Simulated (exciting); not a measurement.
```
Li
1.0
     3.50930    0.00000    0.00000
     0.00000    3.50930    0.00000
     0.00000    0.00000    3.50930
Li
2
Cartesian
  0.0000 0.0000 0.0000
  1.7547 1.7547 1.7547
```

Space group Im-3m.

Level of theory: Kohn-Sham DFT of a periodic cell, PBE, all-electron LAPW+lo, shipped species files in exciting sodium.

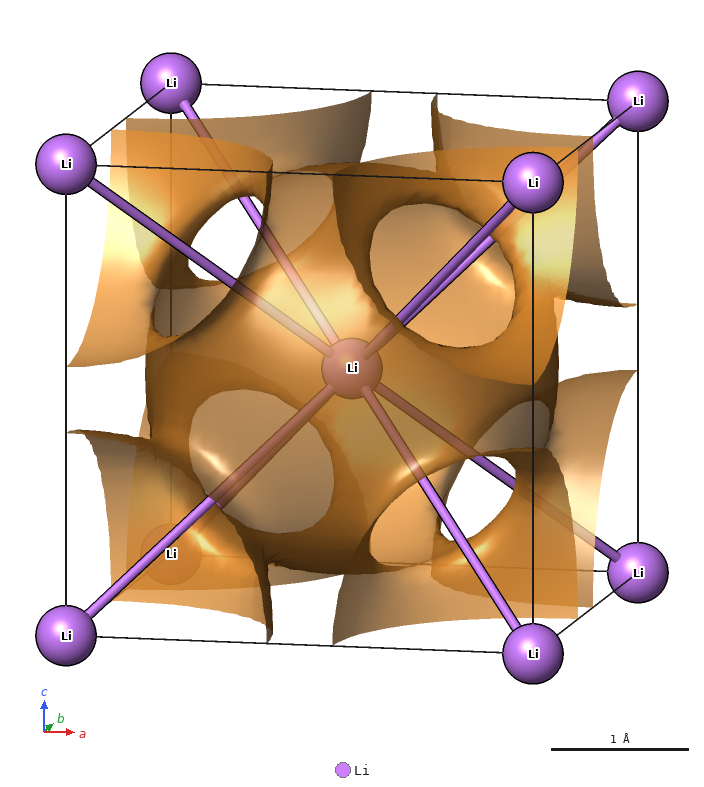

Li. Isosurface of the ELF at 0.6 (orange), seen slightly off an axis. Only the valence region is drawn (cores and ρ < 0.01 e/Å³ removed). Sticks mark near contacts.

**Where are the electrons localised?**

The surface consists of one network that runs through the whole crystal, counted in one cell of 2 atoms. Regions shared between cells count once. There are no localised bonds or lone pairs at this value.

Values along the shortest contacts:
Li–Li (3.04 Å): the ELF reaches about 0.55 near the midpoint.

Run time: the PBE single point behind this took 19 s of wall time on one thread of Arm Neoverse V2. The command was `OMP_NUM_THREADS=1 exciting_smp`. The host was shared, so the time is rough.
